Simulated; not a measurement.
# GaNHS (quartet): inputs that go wrong at a displaced geometry (v2)

3 inputs are run for GaNHS (quartet) as typed; the log has to tell whether the result can be used and what must change.

Method: the settings change from run to run; program: unnamed code, Gaussian basis.

26 further runs of the same task are left out: 7 for a known fault of the program, 10 that didn't finish, 9 set aside as unsound or not needed. Runs told in other sessions of the task aren't counted.

## Step 1: What is computed

The geometry is a PBE0/def2-TZVP stationary point (not a proven minimum) with its atoms shifted at random (size 0.100 Å). No spin-orbit coupling is included. The filled d shell of Ga may be among the frozen orbitals whatever the setting's name suggests.

4 atoms, charge 0, spin multiplicity 4.

Atoms are counted from 1 here; the program's logs count them from 0.

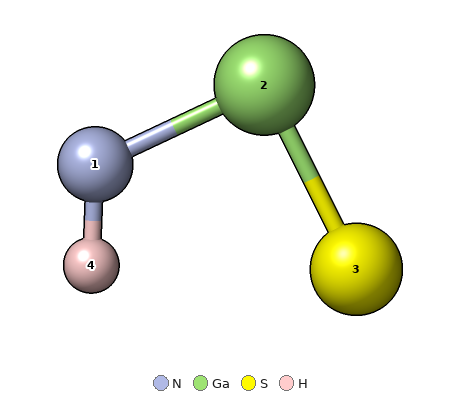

The geometry (nitrogen light blue, gallium green, sulfur yellow, hydrogen pink); atoms are numbered from 1 in the order of the file.

## Step 2: Input 1

Input file in.yaml:

```yaml
crystal:
  periodic: [false, false, false]
  atoms:
    - {symbol: N, position_ang: [-0.042184, 0.487110, 0.481812]}
    - {symbol: Ga, position_ang: [-0.042184, 0.437110, 0.481812]}
    - {symbol: S, position_ang: [0.034437, -0.269324, -1.570862]}
    - {symbol: H, position_ang: [0.117545, -2.197307, 0.447076]}
basis:
  gaussian: {orbitals: STO-3G}
magnetization: {spin_polarized: true, initial_magnetization: 3}
correlation: {method: ccsdt_q_b, electrons: valence}
accuracy: high
scf: {lower_state_search: full}
```

Launch:

```bash
> dft run in.yaml --threads 1 --pin off --events-out ev --progress --plain --max-ram 2393MiB
```

Log, cut to the lines that bear on the results:

```text
Functional definition: HF
  name "HF"
  cite "Fock, Z. Phys. 61, 126 (1930) doi:10.1007/BF01340294"
  parent pbe
[...]
530 factors; integrals over basis functions are off by at most 7.4e-9 eV
[...]
mean field -20054.98978876 eV, -737.0072809767 hartree, gradient 7.5e-8 eV, S^2 3.754555; 20 other end points of the search recorded, 0 dependent functions left out
determinant -20054.98978876 eV, -737.0072809767 hartree, with singles and doubles -20055.34563226 eV, -737.0203579840 hartree
determinant -20054.76168644 eV, -736.9988983711 hartree, with singles and doubles -20055.11954145 eV, -737.0120493001 hartree
determinant -20054.52235452 eV, -736.9901030852 hartree, with singles and doubles -20054.81299344 eV, -737.0007838686 hartree
determinant -20051.70630265 eV, -736.8866150877 hartree, with singles and doubles -20052.29222312 eV, -736.9081472680 hartree
determinant -20054.98978876 eV, -737.0072809767 hartree, with singles and doubles -20055.34635628 eV, -737.0203845914 hartree
determinant -20054.76168644 eV, -736.9988983711 hartree, with singles and doubles -20055.11918528 eV, -737.0120362111 hartree
determinant -20054.52235452 eV, -736.9901030852 hartree, with singles and doubles -20054.81298808 eV, -737.0007836715 hartree
15 core orbitals not correlated, not the lowest: weight in the atoms' cores, before any rotation towards them, 0.255 or more for the frozen orbitals, at most 0.166 for the correlated occupied ones
reference -20054.98978876 eV, -737.0072809767 hartree; 14, 11 occupied and 4, 7 virtual orbitals, 530 factors
second order -0.25616520 eV of doubles, -0.00000000 eV of singles
cycle   1  -0.29562853 eV  change   -3.9e-2 eV  update   3.4e-2
[...]
cycle  39  -0.37265820 eV  change  -5.1e-10 eV  update   3.0e-9
perturbative correction 0.00002253 eV, 0.0000008280 hartree
Total energy: -20055.36242443 eV, -737.0209750850 hartree
```

Wall time 29 s (1 thread of Arm Neoverse N1, shared host); peak memory 0.3 GiB.

**Diagnosis.** The run converged, which proves nothing about the input. One atom lies on top of another. The shortest distance is 0.05 Å, against 1.07 Å in the geometry of step 1. Its energy belongs to another geometry. Fix: restore its position.

## Step 3: Input 2

Input file in.yaml:

```yaml
crystal:
  periodic: [false, false, false]
  atoms:
    - {symbol: N, position_ang: [0.122690, -1.401188, 1.165564]}
    - {symbol: Ga, position_ang: [-0.042184, 0.437110, 0.481812]}
    - {symbol: S, position_ang: [0.034437, -0.269324, -1.570862]}
    - {symbol: H, position_ang: [0.117545, -2.197307, 0.447076]}
basis:
  gaussian: {orbitals: STO-3G}
magnetization: {spin_polarized: false, initial_magnetization: 3}
correlation: {method: fic_mrcisd_q, electrons: all, active_space: {window: {electrons: 5, orbitals: 5}, states: [{multiplicity: 4, irrep: E1u, weights: [1]}]}}
```

Same command.

Log:

```text
Functional definition: HF
  name "HF"
  cite "Fock, Z. Phys. 61, 126 (1930) doi:10.1007/BF01340294"
  parent pbe
  exchange = exact_x
  correlation = 0
500 factors; integrals over basis functions are off by at most 5.1e-8 eV
mean field evaluation 1: about -63850.2379 eV, gradient 9.5e1 eV
mean field evaluation 2: about -63850.2873 eV, gradient 9.5e1 eV
mean field evaluation 4: about -63887.0650 eV, gradient 4.0e1 eV
mean field evaluation 8: about -63901.1402 eV, gradient 5.2e0 eV
mean field evaluation 16: about -63904.0892 eV, gradient 4.6e0 eV
mean field evaluation 32: about -63904.4767 eV, gradient 1.3e-1 eV
mean field evaluation 64: about -63903.3540 eV, gradient 3.1e-1 eV
mean field evaluation 96: about -63898.5643 eV, gradient 9.0e0 eV
mean field evaluation 128: about -63904.4811 eV, gradient 4.9e-2 eV
mean field -63904.48112646 eV, -2348.4463653843 hartree, gradient 3.3e-6 eV, S^2 3.750000; 13 other end points of the search recorded, 0 dependent functions left out
reference -63904.48112646 eV, -2348.4463653843 hartree; 29, 26 occupied and 4, 7 virtual orbitals, 500 factors
Error: the irrep E1u is not accepted for these orbitals, which take A, or 1 to 1
```

Run time: 6 s. Hardware: 1 thread of Arm Neoverse N1, shared host.

What is wrong: The run stopped with an error. The symmetry label isn't among those of the (sub)group in which the program labels its orbitals. Cure: name an irrep that the log lists.

## Step 4: Input 3

Input file in.yaml:

```yaml
crystal:
  periodic: [false, false, false]
  atoms:
    - {symbol: N, position_ang: [0.122690, -1.401188, 1.165564]}
    - {symbol: Ga, position_ang: [-0.042184, 0.437110, 0.481812]}
    - {symbol: S, position_ang: [0.034437, -0.269324, -1.570862]}
    - {symbol: H, position_ang: [0.117545, -2.197307, 0.447076]}
basis:
  gaussian: {orbitals: 6-31G, point_charges: [{charge: 0.50, position_ang: [4.685, -0.204, 0.063]}]}
magnetization: {spin_polarized: false, initial_magnetization: 3}
hamiltonian: {xc: r2scan}
correlation: {active_space: {window: {electrons: 5, orbitals: 5}}}
scf: {lower_state_search: light}
```

Launched as before.

Log:

```text
Error: invalid value for `correlation.active_space`: it starts from restricted Hartree–Fock orbitals; set hamiltonian.xc: hf without magnetization.spin_polarized
```

It took 0.03 s on 1 thread of Arm Neoverse N1, shared host.

Diagnosis: The run was refused. An active space is asked on a functional's orbitals. Cure: start from Hartree-Fock.

## Step 5: How the runs ended

```csv
input,level,ended,cause,time
1,CCSDT(Q)/B on UHF/STO-3G,converged,one atom lies on top of another,29 s
2,"MRCISD+Q(5,5)/STO-3G",stopped by an error,the symmetry label isn't among those of the (sub)group in which the program labels its orbitals,6 s
3,"CASSCF(5,5)/6-31G",refused,an active space is asked on a functional's orbitals,0.03 s
```

1 converged, 1 stopped by an error, 1 refused. The input that converges on a wrong geometry or spin is the dangerous one: no error points at it, so geometry and ⟨S²⟩ have to be checked.
